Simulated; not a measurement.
# How the lattice of NaCl takes up heat

NaCl in the cubic space group Fm3̄m, with a = 5.602 Å. The phonons behind the curve were computed with PBEsol by linear response on a 4 × 4 × 4 mesh of wavevectors (a plane-wave cutoff of 420 eV and 8 × 8 × 8 k-points), at the computed lattice constants.

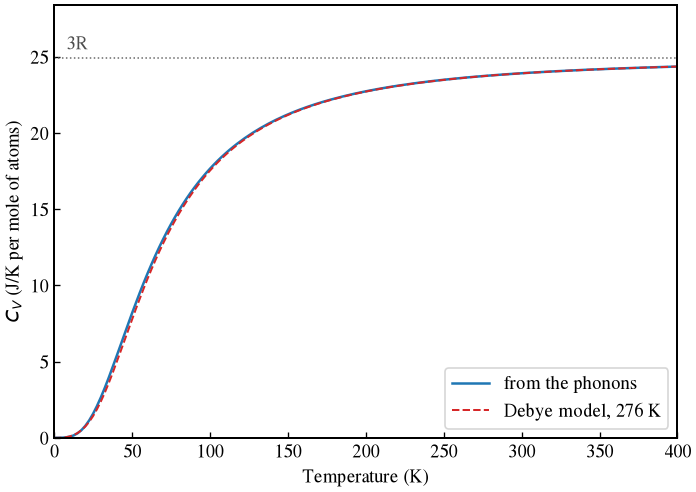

At 300 K the heat capacity is 23.9 J/K per mole of atoms, 96 % of the classical 3R = 24.9. It passes half of the classical value at 67 K. The highest phonon frequency is 255 cm⁻¹, which corresponds to 367 K: far below that temperature the stiffest modes are hardly excited. The dashed line is a Debye model with 276 K, taken from the second moment of the spectrum. It departs most near 45 K, where it is 0.4 J/K lower than the sum over the computed modes. The calculation is harmonic and at constant volume, so a measured heat capacity at constant pressure lies somewhat higher at high temperature.

Cost of the run (DFPT phonons, PBEsol, NaCl, 2 atoms, k-mesh 8×8×8, cutoff 420 eV, q-mesh 4×4×4): 23 s of wall time on 4 threads of AMD EPYC 9R45 (Zen 5), shared host.
